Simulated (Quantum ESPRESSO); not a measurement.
# Pt: heat capacity C_V against temperature, fitted and tested on a withheld row

System: Pt, 1 Pt in the cell, space group Fm-3m. Cell as run: a = 2.751, b = 2.751, c = 2.751 Å, angles 60.0, 60.0, 60.0°, 1 atoms. From the study “Pt (Fm-3m): electron-phonon coupling”.

Method: DFT LDA, scalar-relativistic, plane waves, PseudoDojo norm-conserving pseudopotentials (Quantum ESPRESSO 7.5). Settings shared by all rows: cutoff 84 Ry, 16×16×16 k-mesh, Marzari-Vanderbilt occupations, smearing width 0.02 Ry, 4×4×4 q-mesh, acoustic sum rule “crystal”, DOS mesh 20×20×20. These are harmonic frequencies at zero temperature: anharmonic shifts and linewidths and thermal expansion are left out. Spin-orbit coupling is left out, which can matter for the heavy elements here.

Harmonic thermodynamic functions per atom, summed over the density of states scaled to three modes an atom; melting is ignored.

The table, with one value held back:

| temperature (K) | heat capacity C_V (J/mol-atom/K) |
| --- | --- |
| 0 | 0.00 |
| 50 | 10.27 |
| 100 | 18.98 |
| 200 | 23.19 |
| 300 | ? |
| 400 | 24.48 |
| 500 | 24.65 |
| 600 | 24.74 |
| 700 | 24.79 |
| 800 | 24.83 |
| 900 | 24.85 |
| 1000 | 24.87 |

Fit the rows given and predict the heat capacity C_V at temperature = 300 K.

**Law.** At high temperature the harmonic heat capacity approaches 3R as C_V = 3R (1 − Θ²/20T² + b/T⁴), a parabola in 1/T², with Θ the second-moment Debye temperature. Only rows above 0.85 × 3R are used. In symbols, C_V = c0 + c1 w + c2 w², w = 10⁴/T², with heat capacity C_V in J/mol-atom/K.

**Fit.** Least squares on 8 rows gives c0 = 24.9452, c1 = -7.5344 and c2 = 2.0527.

| temperature (K) | w | computed | fit | computed − fit |
| --- | --- | --- | --- | --- |
| 200 | 0.25 | 23.19 | 23.190 | 0.000 |
| 400 | 0.0625 | 24.48 | 24.482 | -0.002 |
| 500 | 0.04 | 24.65 | 24.647 | 0.003 |
| 600 | 0.027778 | 24.74 | 24.737 | 0.003 |
| 700 | 0.020408 | 24.79 | 24.792 | -0.002 |
| 800 | 0.015625 | 24.83 | 24.828 | 0.002 |
| 900 | 0.012346 | 24.85 | 24.852 | -0.002 |
| 1000 | 0.01 | 24.87 | 24.870 | 0.000 |

The intercept, 24.95, stands against 3R = 24.94 J/(mol K). From the linear term, Θ = √(−20 × 10⁴ c1 / c0) = 246 K.

**Prediction.** At temperature = 300 K, w = 0.11111, so the law predicts 24.133 J/mol-atom/K. The computed value is 24.14 J/mol-atom/K, within one unit of its last digit of the prediction. The row lies between fitted rows, so this is an interpolation. The miss is of the size of the rounding of the printed values.

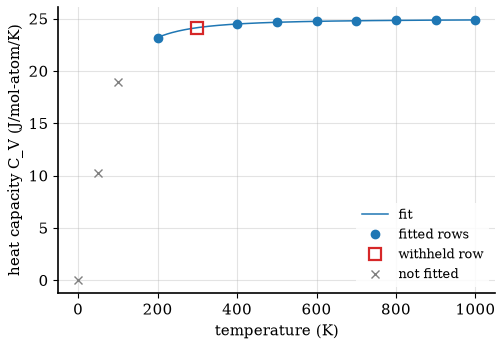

The rows, the fitted law and the withheld row.

Measured cost of this study's runs, whether or not they are used above (LDA, Pt, 1 atom, k-mesh 16×16×16, cutoff 84 Ry, q-mesh 4×4×4), on shared hosts:

| program | run | hardware | wall time |
| --- | --- | --- | --- |
| Quantum ESPRESSO's ph.x | phonons by linear response | 4 MPI ranks of Arm Neoverse V1 | 58 min |
| Quantum ESPRESSO's matdyn.x | phonon density of states, Eliashberg function | 1 thread of Arm Neoverse V1 | 33 s |

Each time is that of one step. Some steps read the files of earlier runs, which need not all be listed here.

[Hosts, paths, dates, database ids (printed as entryN), source tags and the programs' standing remarks are cut or masked in the printed files.]
